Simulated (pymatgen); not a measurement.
# Diffraction lines of Se

Selenium, trigonal, space group P3₁21 (No. 152), a = 4.366 Å and c = 4.954 Å. What is shown is a simulation from the crystal structure: Cu Kα₁ radiation (1.5406 Å), from 5° to 50°, kinematic theory, a B factor of 0.7 Å². Lines under 1 % of the strongest are left out.

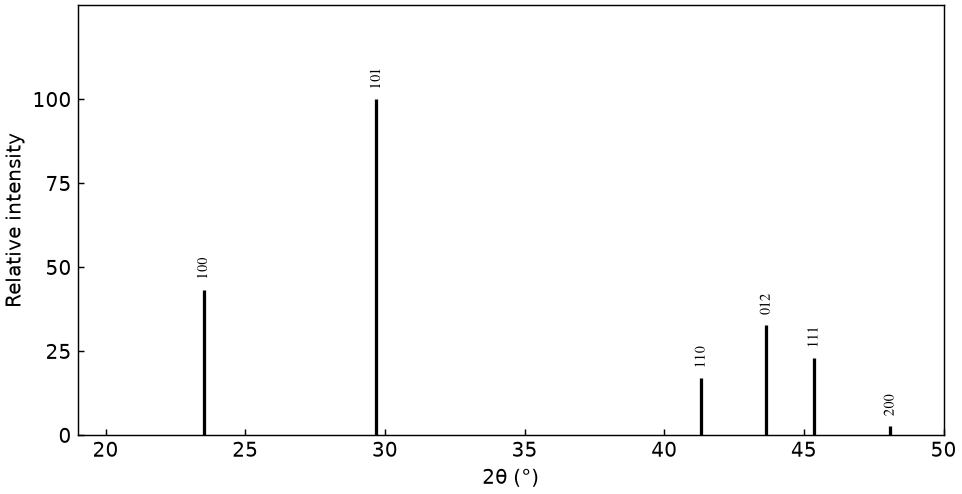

The strongest line is (101) at 2θ = 29.70°, which by Bragg's law belongs to a spacing of 3.006 Å. The next strongest, (100) at 23.51°, reaches 43 % of it. Four lines reach a fifth of the strongest: (100), (101), (012) and (111). The first line, (100) at 23.51°, comes from the widest-spaced planes that reflect noticeably, 3.781 Å apart.

| 2θ (°) | d (Å) | hkl | planes | relative intensity |
| --- | --- | --- | --- | --- |
| 23.51 | 3.781 | 100 | 6 | 43 |
| 29.70 | 3.006 | 101 | 12 | 100 |
| 41.32 | 2.183 | 110 | 6 | 17 |
| 43.65 | 2.072 | 012 | 12 | 33 |
| 45.36 | 1.998 | 111 | 12 | 23 |
| 48.09 | 1.891 | 200 | 6 | 3 |

The run (pymatgen, X-ray powder pattern, Se) took 2.4 s on 1 thread of Arm Neoverse N1, shared host.
